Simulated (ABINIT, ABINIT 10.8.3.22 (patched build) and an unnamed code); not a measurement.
# BaTe (Fm-3m): Bethe-Salpeter spectra with ABINIT

Wanted: excitons and ε₂ of BaTe (Fm-3m), with cost.

Method: PBE and many-body steps on it, plane waves, in ABINIT 10.8.3.22 (patched build) and the unnamed code.

The database entry behind the starting cell differs from later determinations by our own check (about 0.2 % short), so it need not match the best structure at ambient conditions.

## (1) The structure

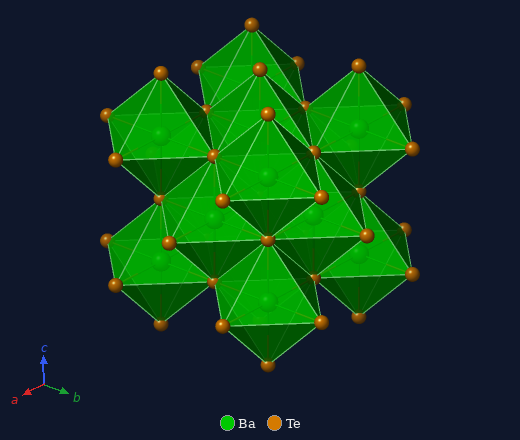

The starting structure, seen from a free direction (barium green, tellurium orange). This picture shows the conventional cell, with its axes. Some periodic images of atoms are drawn too.

Structure file:

```cif
data_structure
_symmetry_space_group_name_H-M 'P 1'
_symmetry_Int_Tables_number 1
_cell_length_a 4.9398
_cell_length_b 4.9398
_cell_length_c 4.9398
_cell_angle_alpha 60.000
_cell_angle_beta 60.000
_cell_angle_gamma 60.000
_cell_volume 85.24
loop_
_atom_site_label
_atom_site_type_symbol
_atom_site_fract_x
_atom_site_fract_y
_atom_site_fract_z
_atom_site_occupancy
Ba1 Ba 0.00000 0.00000 0.00000 1
Te2 Te 0.50000 0.50000 0.50000 1
```

The cell and positions come from the Crystallography Open Database and are kept as given unless a step says otherwise. Spin-orbit coupling is left out unless a step names it.

## (2) Empty states on the mesh, 2×2×2 mesh, 58 bands

This step: ABINIT 10.8.3.22 (patched build); DFT, PBE, plane waves, norm-conserving pseudopotentials.

The sums over transitions need many empty states on a uniform mesh; this step solves for them.

The input, run.abi:

```
acell 3*1.0 Angstrom
rprim 
  -0.000000000000 3.493000000000 3.493000000000
  3.493000000000 -0.000000000000 3.493000000000
  3.493000000000 3.493000000000 -0.000000000000
ntypat 2
znucl 56 52
natom 2
typat 1 2
xred 
  0.000000000000 0.000000000000 0.000000000000
  0.500000000000 0.500000000000 0.500000000000
pp_dirpath "pseudos"
pseudos "Ba.upf, Te.upf"
ecut 34
ngkpt 2 2 2
nshiftk 1
shiftk 0 0 0
kptopt 1
chksymbreak 0
iscf -2
irdden 1
istwfk *1
nband 58
nbdbuf 4
tolwfr 1e-09
nstep 60
prtvol 0
indata_prefix "in"
outdata_prefix "out"
tmpdata_prefix "tmp"
```

On the command line:

```
> abinit run.abi > log
```

Numbers of over 12 decimals in the logs are rounded to 6 here.

Log:

```text
.Version 10.8.3.22 of ABINIT. v10.8.2 released Aug 2026.

 Symmetries : space group Fm -3 m (#225); Bravais cF (face-center cubic)
[... echo of the input left out ...]
== DATASET  1 ==================================================================
-   mpi_nproc: 1, omp_nthreads: -1 (-1 if OMP is not activated)

--- !DatasetInfo
iteration_state: {dtset: 1, }
dimensions: {natom: 2, nkpt: 3, mband: 58, nsppol: 1, nspinor: 1, nspden: 1, mpw: 5577, }
cutoff_energies: {ecut:  34.0, pawecutdg:  -1.0, }
[...]
0.99575    1.00023    1.00023    1.00023    1.02058    1.02058    1.02058    1.10845
   1.13993    1.14615    1.14615    1.14615    1.21687    1.21687    1.21687    1.22117
   1.22117    1.22117
 prteigrs : prtvol=0 or 1, do not print more k-points.

== END DATASET(S) ==============================================================
================================================================================

 -outvars: echo values of variables after computation  --------
            nband          58
             nkpt           3
          spgroup         225
 [... the other variables as echoed above ...]

 Calculation completed.
```

It took 21 s on 1 MPI rank of Arm Neoverse V2, shared host; peak memory 0.08 GiB.

Numbers from this step:

| Quantity | Value |
| --- | --- |
| gap | 1.541 eV |
| k of the valence top | 0, 0, 0 |
| k of the conduction bottom | 0.5, 0.5, 0 |
| least direct gap | 1.914 eV |
| k points computed | 3 |
| lowest point of the top converged band, above the valence top | 29.48 eV |

On this mesh the gap is 1.541 eV.

The density comes from a self-consistent run that is not shown.

## (3) Screening, 2×2×2 mesh, 54 bands, screening to 98 eV

The RPA dielectric matrix is built and inverted for each q.

This step: RPA screening on PBE, plane waves, norm-conserving pseudopotentials.

run.abi: that of step 2 with these lines changed.

```diff
@@ -20,10 +20,11 @@
 chksymbreak 0
-iscf -2
-irdden 1
 istwfk *1
-nband 58
-nbdbuf 4
-tolwfr 1e-09
-nstep 60
-prtvol 0
+occopt 1
+irdwfk 1
+optdriver 3
+nband 54
+ecuteps 3.6
+inclvkb 2
+awtr 1
+symchi 1
 indata_prefix "in"
```

On the command line:

```
> abinit run.abi > log
```

Log:

```text
.Version 10.8.3.22 of ABINIT. v10.8.2 released Aug 2026.

 Symmetries : space group Fm -3 m (#225); Bravais cF (face-center cubic)
[... echo of the input left out ...]
== DATASET  1 ==================================================================
-   mpi_nproc: 1, omp_nthreads: -1 (-1 if OMP is not activated)

--- !DatasetInfo
iteration_state: {dtset: 1, }
dimensions: {natom: 2, nkpt: 3, mband: 54, nsppol: 1, nspinor: 1, nspden: 1, mpw: 5577, }
cutoff_energies: {ecut:  34.0, pawecutdg:  -1.0, }
[...]
--------------------------------------------------------------------------------
[... chi0 elements left out ...]
 For q-point:  0.000010 0.000020 0.000030
  dielectric constant =  11.4393
  dielectric constant without local fields =  13.8371

  Average fulfillment of the sum rule on Im[epsilon] for q-point    1 :     50.40  [%]
[... wings left out ...]
  q-point number  2        q = ( 0.500000, 0.000000, 0.000000) [r.l.u.]
--------------------------------------------------------------------------------
[... chi0 elements left out ...]
  Average fulfillment of the sum rule on Im[epsilon] for q-point    2 :     60.04  [%]

 [... 1 further q-points ...]
```

Elapsed: 6.2 s, on 1 MPI rank; peak memory 0.19 GiB.

This step gave:

| Item | Value |
| --- | --- |
| ε∞ with local fields, on this mesh, along the program's q direction | 11.44 |
| the same without local fields | 13.84 |
| plasma frequency | 20.51 eV |
| plane waves in the screening matrix | 169 |

Local fields lower ε∞ by 17 %. On a Γ-centred mesh this coarse the value itself is usually too large, while a short band sum pulls it down.

## (4) Self-energy, 2×2×2 mesh, 54 bands, screening to 98 eV

The self-energy is evaluated for the states that the input lists, and the levels follow from it, in one-shot runs by the linearised quasiparticle equation.

This step: G0W0 on PBE, plane waves, norm-conserving pseudopotentials.

run.abi: that of step 3 with these lines changed.

```diff
@@ -23,8 +23,17 @@
 irdwfk 1
-optdriver 3
+optdriver 4
 nband 54
+gwcalctyp 0
+ecutsigx 34
+symsigma 1
+nkptgw 2
+kptgw 
+  0.0000000000 0.0000000000 0.0000000000
+  0.5000000000 0.5000000000 0.0000000000
+bdgw 
+  11 17
+  12 15
 ecuteps 3.6
-inclvkb 2
-awtr 1
-symchi 1
+irdscr 1
+ppmodel 1
 indata_prefix "in"
```

On the command line:

```
> abinit run.abi > log
```

Log:

```text
.Version 10.8.3.22 of ABINIT. v10.8.2 released Aug 2026.

 Symmetries : space group Fm -3 m (#225); Bravais cF (face-center cubic)
[... echo of the input left out ...]
== DATASET  1 ==================================================================
-   mpi_nproc: 1, omp_nthreads: -1 (-1 if OMP is not activated)

--- !DatasetInfo
iteration_state: {dtset: 1, }
dimensions: {natom: 2, nkpt: 3, mband: 54, nsppol: 1, nspinor: 1, nspden: 1, mpw: 5577, }
cutoff_energies: {ecut:  34.0, pawecutdg:  -1.0, }
[...]
Band     E0 <VxcDFT>   SigX SigC(E0)      Z dSigC/dE  Sig(E)    E-E0       E
[...]
14   5.177  -7.544  -3.643  -3.222   0.818  -0.222  -6.989   0.555   5.731
       15   8.114 -10.441  -5.557  -3.372   0.820  -0.220  -9.201   1.240   9.354

== END DATASET(S) ==============================================================
================================================================================

 -outvars: echo values of variables after computation  --------
           etotal      0.0000000000E+00
            nband          54
             nkpt           3
          spgroup         225
 [... the other variables as echoed above ...]

 Calculation completed.
```

The job ended after 5.6 s (1 MPI rank; peak memory 0.23 GiB).

Numbers from this step:

```
G0W0 gap on the points computed              : 2.626 eV
starting gap on the mesh                     : 1.541 eV
k of the valence top                         : 0, 0, 0
k of the conduction bottom                   : 0.5, 0.5, 0
least direct G0W0 gap on the computed points : 3.013 eV
```

The gap on the mesh goes from 1.54 eV to 2.63 eV, a correction of +1.09 eV.

The gap opens by 1.085 eV; the next steps shift the empty bands rigidly by 1.085 eV.

## (5) Excitons

Light makes an electron and a hole together. The Bethe-Salpeter equation adds their screened attraction and their exchange, in a window of bands around the gap.

This step: Bethe-Salpeter equation on PBE with a scissors shift, plane waves, norm-conserving pseudopotentials.

run.abi: that of step 4 with these lines changed.

```diff
@@ -23,17 +23,17 @@
 irdwfk 1
-optdriver 4
-nband 54
-gwcalctyp 0
-ecutsigx 34
-symsigma 1
-nkptgw 2
-kptgw 
-  0.0000000000 0.0000000000 0.0000000000
-  0.5000000000 0.5000000000 0.0000000000
-bdgw 
-  11 17
-  12 15
+optdriver 99
+bs_calctype 1
+mbpt_sciss 1.085 eV
+bs_loband 11
+nband 19
+bs_exchange_term 1
+bs_coulomb_term 11
+bs_coupling 0
+bs_algorithm 1
+bs_freq_mesh 0 9 0.05 eV
+zcut 0.15 eV
 ecuteps 3.6
+ecutwfn 17
+inclvkb 2
 irdscr 1
-ppmodel 1
 indata_prefix "in"
```

On the command line:

```
> abinit run.abi > log
```

Log:

```text
.Version 10.8.3.22 of ABINIT. v10.8.2 released Aug 2026.

 Symmetries : space group Fm -3 m (#225); Bravais cF (face-center cubic)
[... echo of the input left out ...]
== DATASET  1 ==================================================================
-   mpi_nproc: 1, omp_nthreads: -1 (-1 if OMP is not activated)

--- !DatasetInfo
iteration_state: {dtset: 1, }
dimensions: {natom: 2, nkpt: 3, mband: 19, nsppol: 1, nspinor: 1, nspden: 1, mpw: 1964, }
cutoff_energies: {ecut:  17.0, pawecutdg:  -1.0, }
electrons: {nelect:   2.60000000E+01, charge:   0.00000000E+00, occopt:   1.00000000E+00, tsmear:   1.00000000E-02, }

 Exciton: Calculation of dielectric properties by solving the Bethe-Salpeter equation
 in frequency domain and reciprocal space on a transitions basis set.
 Based on a program developed by L. Reining, V. Olevano, F. Sottile,
 S. Albrecht, and G. Onida. Incorporated in ABINIT by M. Giantomassi.

.Using double precision arithmetic ; gwpc =  8

[... cell and pseudopotentials left out ...]
--------------------------------------------------------------------------------

 ==== K-mesh for the wavefunctions ====
 Number of points in the irreducible wedge :     3
[... list of points left out ...]
 Together with 48 symmetry operations and time-reversal symmetry
 yields     8 points in the full Brillouin Zone.

 ==== Q-mesh for the screening function ====
 Number of points in the irreducible wedge :     3
[... list of points left out ...]
 Together with 48 symmetry operations and time-reversal symmetry
 yields     8 points in the full Brillouin Zone.

 vcoul_init : cutoff-mode = AUXILIARY_FUNCTION
 q-points for optical limit:   1
     1)      0.000010    0.000020    0.000030
 setmesh: FFT mesh size selected  =    25x   25x   25
          total number of points  =        15625

 ==== Fundamental parameters for the solution of the Bethe-Salpeter equation: ====
 Algorithm: Direct diagonalization.
 Dimension of the v, W matrices,  npweps  = 169
 Cutoff for the wavefunctions,    npwwfn  = 1917
 Number of k-points in the IBZ,   nkibz   = 3
 Highest empty band included,     nband   = 19
 === Spin UP ===
 Number of resonant transitions          144
 Lowest occupied state                   11
 Highest occupied state                  13
 Lowest unoccupied state                 14
 Highest unoccupied state                19
 Minimum frequency [eV]           Emin    =   0.00
 Maximum frequency [eV]           Emax    =   9.00
 Frequency step [eV]              dE      =   0.05
 Lorentzian broadening [eV]       eta     =   0.15
 RPA L0 with KS energies and KS wavefunctions
 Scissors operator energy [eV] =          1.08
 Local fields effects (v term) included
 Excitonic effects (W term) included
 Full W_GG' included
 W is read from an external SCR file
 Resonant-only calculation (Hermitian case)

 Calculating epsilon_Macro(q-->0,w), along the following directions:
 q = (  1.213073  0.000000  0.000000) [r.l.u.]
 q = (  0.000000  1.213073  0.000000) [r.l.u.]
 q = (  0.000000  0.000000  1.213073) [r.l.u.]
 q = (  0.000000  1.050552  1.050552) [r.l.u.]
 q = (  1.050552  0.000000  1.050552) [r.l.u.]
 q = (  1.050552  1.050552  0.000000) [r.l.u.]
 Number of electrons calculated from density =   25.8915; Expected =   26.0000
 average of density, n =  0.045013
 r_s =    1.7439
 omega_plasma =   20.4655 [eV]

. Writing resonant excitonic Hamiltonian on file out_BSR; file size=   0.00 [Gb].
 Direct diagonalization of the resonant excitonic Hamiltonian, Matrix size= 144
. Using LAPACK sequential version.
 Excitonic eigenvalues in eV up to n=   32
   2.67847   2.67951   2.67952   2.73491   2.76279   2.76280   3.41201   3.41716
   3.52687   3.71420   3.71462   3.71462   3.74978   3.75042   3.75042   3.76526
   3.77913   3.78743   3.81828   3.81828   3.82154   4.34117   4.34706   4.34707
   4.43492   4.44416   4.44416   5.64853   5.64853   5.66604   5.70477   5.70769

 First excitonic eigenvalue=    2.68 [eV]
 Last  excitonic eigenvalue=   10.03 [eV]

 GW  direct gap       3.00  0.00 [eV]
 EXC direct gap       2.68  0.00 [eV]
 EXC binding energy   0.32  0.00 [eV]

 Excitonic eigenvalues up to the GW energy gap [eV]
  1 (  2.68  0.00)
  2 (  2.68  0.00)
  3 (  2.68  0.00)
  4 (  2.73  0.00)
  5 (  2.76  0.00)
  6 (  2.76  0.00)

 Macroscopic dielectric function:
 omega [eV] <KS_RPA_nlf>  <GW_RPA_nlf>  <BSE>
   0.0000  13.2718   0.0000   9.9019   0.0000  10.6322   0.0000
   0.0500  13.2764   0.0282   9.9034   0.0088  10.6341   0.0115
   0.1000  13.2902   0.0565   9.9078   0.0177  10.6398   0.0230
   0.1500  13.3134   0.0853   9.9151   0.0265  10.6493   0.0346
   0.2000  13.3460   0.1146   9.9253   0.0355  10.6627   0.0464
   0.2500  13.3883   0.1446   9.9386   0.0445  10.6799   0.0582
   0.3000  13.4405   0.1757   9.9548   0.0537  10.7011   0.0703
   0.3500  13.5031   0.2080   9.9741   0.0630  10.7263   0.0825
   0.4000  13.5763   0.2418   9.9965   0.0725  10.7557   0.0951
   0.4500  13.6608   0.2774  10.0220   0.0821  10.7891   0.1079

 Writing KS-RPA macroscopic dielectric function without local fields to file: out_RPA_NLF_MDF
 Writing GW-RPA macroscopic dielectric function without local fields to file: out_GW_NLF_MDF
 Writing EXC Macroscopic dielectric function to file: out_EXC_MDF

== END DATASET(S) ==============================================================
================================================================================

 -outvars: echo values of variables after computation  --------
           etotal      0.0000000000E+00
            nband          19
             nkpt           3
          spgroup         225
 [... the other variables as echoed above ...]

 Calculation completed.
```

Elapsed: 3.7 s, on 1 MPI rank; peak memory 0.09 GiB.

This step gave:

```
direct gap of the transition levels                            : 2.999 eV
transitions in the window                                      : 144
first strong exciton (over a fiftieth of the strongest listed) : 2.680 eV
lowest state                                                   : 2.678 eV
binding of the lowest state below the direct gap               : 0.3209 eV
Coulomb term of one mesh cell                                  : 0.4062 eV
```

The binding is 0.79 times the screened Coulomb term of one mesh cell (0.41 eV), so it is not shown settled.

The lowest state lies at 2.678 eV, 0.321 eV under the direct gap.

Lines within 3 meV are set at the lowest of them, and the highest group, which the list may cut short, is left out; lines within 3 meV are set at the lowest of them, and the highest group, which the list may cut short, is left out. Lines of the exciton spectrum (strongest = 100):

| position (eV) | lines merged | oscillator strength, relative |
| --- | --- | --- |
| 2.679 | 3 | 3.9 |
| 2.735 | 1 | 45 |
| 2.763 | 2 | 77 |
| 3.412 | 1 | 0.0 |
| 3.417 | 1 | 0.0 |
| 3.527 | 1 | 0.0 |
| 3.714 | 3 | 100 |

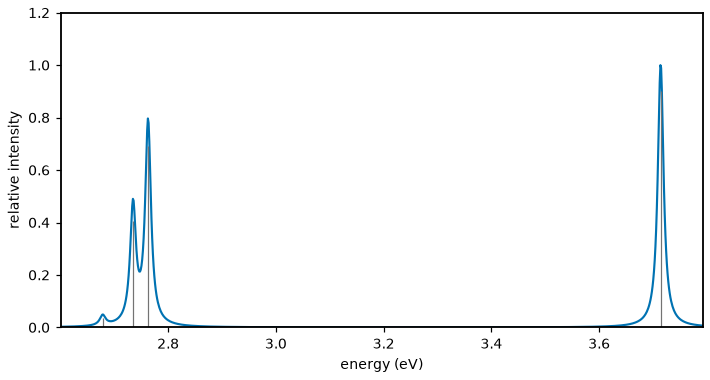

The exciton spectrum, broadened with Lorentzians of width 0.013 eV; bars mark the lines.

The ε₂ has structure finer than the step of the table below, so its rows give means over 0.5 eV, whole bins alone (the curve runs from 0 to 9 eV). Peaks (eV: height): BSE 2.75: 33.6, 3.70: 28.6, 4.45: 21.9, 5.85: 25.3, 7.60: 7.78; no electron-hole interaction 3.00: 32.4, 4.05: 29.8, 4.65: 18.8, 6.15: 22.3, 7.85: 8.07; Kohn-Sham, no shift 1.90: 32.0, 2.95: 29.8, 3.60: 18.6, 5.05: 22.3, 6.75: 7.94, 8.05: 7.66.

Mean over the three Cartesian directions of q; broadening 0.15 eV; transition window only. Limits: finite bands, cutoff and mesh; exchange with frozen shells missing; no spin-orbit coupling; coarse k mesh; exciton not shown settled in the k mesh. The ε₂ by photon energy; means over each step:

| photon energy (eV) | BSE | no electron-hole interaction | Kohn-Sham, no shift |
| --- | --- | --- | --- |
| 0.5 | 0.123 | 0.0931 | 0.326 |
| 1.0 | 0.293 | 0.215 | 1.01 |
| 1.5 | 0.625 | 0.424 | 5.29 |
| 2.0 | 1.70 | 0.939 | 19.6 |
| 2.5 | 13.3 | 3.66 | 6.32 |
| 3.0 | 14.3 | 20.3 | 19.2 |
| 3.5 | 14.2 | 6.11 | 13.0 |
| 4.0 | 12.5 | 19.1 | 4.21 |
| 4.5 | 14.0 | 12.8 | 5.35 |
| 5.0 | 3.30 | 5.76 | 19.3 |
| 5.5 | 8.92 | 4.05 | 8.60 |
| 6.0 | 15.3 | 18.2 | 3.58 |
| 6.5 | 4.11 | 10.8 | 4.31 |
| 7.0 | 3.95 | 3.62 | 4.16 |
| 7.5 | 5.70 | 3.79 | 1.26 |
| 8.0 | 1.86 | 5.09 | 4.79 |
| 8.5 | 1.10 | 1.26 | 1.19 |

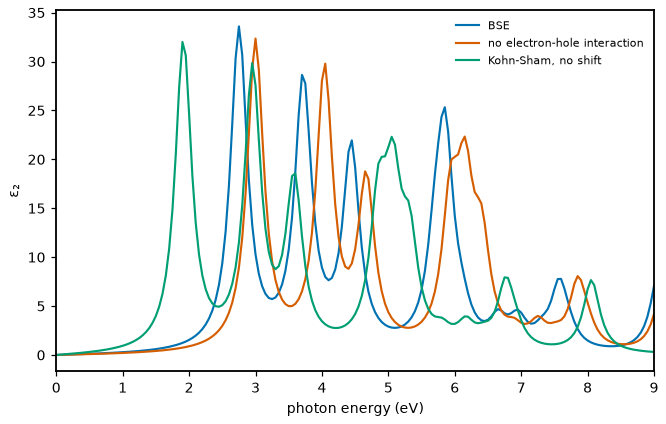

ε₂ against photon energy.

## (6) Triplet (no exchange term)

run.abi: that of step 5 with these lines changed.

```diff
@@ -28,3 +28,3 @@
 nband 19
-bs_exchange_term 1
+bs_exchange_term 0
 bs_coulomb_term 11
@@ -32,3 +32,3 @@
 bs_algorithm 1
-bs_freq_mesh 0 9 0.05 eV
+bs_freq_mesh 0 7 0.05 eV
 zcut 0.15 eV
```

On the command line:

```
> abinit run.abi > log
```

Log:

```text
.Version 10.8.3.22 of ABINIT. v10.8.2 released Aug 2026.

 Symmetries : space group Fm -3 m (#225); Bravais cF (face-center cubic)
[... echo of the input left out ...]
== DATASET  1 ==================================================================
-   mpi_nproc: 1, omp_nthreads: -1 (-1 if OMP is not activated)

--- !DatasetInfo
iteration_state: {dtset: 1, }
dimensions: {natom: 2, nkpt: 3, mband: 19, nsppol: 1, nspinor: 1, nspden: 1, mpw: 1964, }
cutoff_energies: {ecut:  17.0, pawecutdg:  -1.0, }
electrons: {nelect:   2.60000000E+01, charge:   0.00000000E+00, occopt:   1.00000000E+00, tsmear:   1.00000000E-02, }

 Exciton: Calculation of dielectric properties by solving the Bethe-Salpeter equation
 in frequency domain and reciprocal space on a transitions basis set.
 Based on a program developed by L. Reining, V. Olevano, F. Sottile,
 S. Albrecht, and G. Onida. Incorporated in ABINIT by M. Giantomassi.

.Using double precision arithmetic ; gwpc =  8

[... cell and pseudopotentials left out ...]
--------------------------------------------------------------------------------

 ==== K-mesh for the wavefunctions ====
 Number of points in the irreducible wedge :     3
[... list of points left out ...]
 Together with 48 symmetry operations and time-reversal symmetry
 yields     8 points in the full Brillouin Zone.

 ==== Q-mesh for the screening function ====
 Number of points in the irreducible wedge :     3
[... list of points left out ...]
 Together with 48 symmetry operations and time-reversal symmetry
 yields     8 points in the full Brillouin Zone.

 vcoul_init : cutoff-mode = AUXILIARY_FUNCTION
 q-points for optical limit:   1
     1)      0.000010    0.000020    0.000030
 setmesh: FFT mesh size selected  =    25x   25x   25
[...]
average of density, n =  0.045013
 r_s =    1.7439
 omega_plasma =   20.4655 [eV]

. Writing resonant excitonic Hamiltonian on file out_BSR; file size=   0.00 [Gb].
 Direct diagonalization of the resonant excitonic Hamiltonian, Matrix size= 144
. Using LAPACK sequential version.
 Excitonic eigenvalues in eV up to n=   32
   2.55728   2.59359   2.59360   2.63631   2.66156   2.66157   3.30611   3.41175
   3.43632   3.63422   3.63422   3.63551   3.70426   3.70426   3.73258   3.73378
   3.73727   3.73727   3.74142   3.77364   3.77731   4.22885   4.24574   4.24574
   4.31264   4.32004   4.32004   5.54204   5.54205   5.54624   5.64327   5.64328

 First excitonic eigenvalue=    2.56 [eV]
 Last  excitonic eigenvalue=   10.02 [eV]

 GW  direct gap       3.00  0.00 [eV]
 EXC direct gap       2.56  0.00 [eV]
 EXC binding energy   0.44  0.00 [eV]

 Excitonic eigenvalues up to the GW energy gap [eV]
  1 (  2.56  0.00)
  2 (  2.59  0.00)
  3 (  2.59  0.00)
  4 (  2.64  0.00)
  5 (  2.66  0.00)
  6 (  2.66  0.00)

 Macroscopic dielectric function:
 omega [eV] <KS_RPA_nlf>  <GW_RPA_nlf>  <BSE>
   0.0000  13.2718   0.0000   9.9019   0.0000  12.0202   0.0000
   0.0500  13.2764   0.0282   9.9034   0.0088  12.0229   0.0164
   0.1000  13.2902   0.0565   9.9078   0.0177  12.0310   0.0328
[...]
0.4000  13.5763   0.2418   9.9965   0.0725  12.1964   0.1364
   0.4500  13.6608   0.2774  10.0220   0.0821  12.2444   0.1551

 Writing KS-RPA macroscopic dielectric function without local fields to file: out_RPA_NLF_MDF
 Writing GW-RPA macroscopic dielectric function without local fields to file: out_GW_NLF_MDF
 Writing EXC Macroscopic dielectric function to file: out_EXC_MDF

== END DATASET(S) ==============================================================
================================================================================

 -outvars: echo values of variables after computation  --------
           etotal      0.0000000000E+00
            nband          19
             nkpt           3
          spgroup         225
 [... the other variables as echoed above ...]

 Calculation completed.
```

Wall time 3.7 s (1 MPI rank); peak memory 0.09 GiB.

The lowest triplet lies at 2.557 eV; without spin-orbit coupling triplets are dark, so no spectrum is read.

(Continued in part 2 of 3.)

[Paths, hosts, dates, memory and timing lines, banners, echoed tables and standing remarks are left out of the program output.]

[Logs are printed without paths, hosts, clocks, repeated set-up lines and the standing remarks that a program may print on its own settings, such as how far it seeks lower states.]

[Runs of the session that timed out or met a known fault of the program may be left out.]

[Hosts, paths, dates, database ids (printed as entryN), source tags and the programs' standing remarks are cut or masked in the printed files.]

[G0W0 gaps are taken among the corrected bands and points alone; a level outside them can change the order at an edge.]

[Where the unnamed code stands beside ABINIT at settings called matched, ABINIT's density can come from a denser mesh and the files from another edition; pairs whose starting gaps differed by over 0.03 eV were left out, so agreement reads better than it is.]
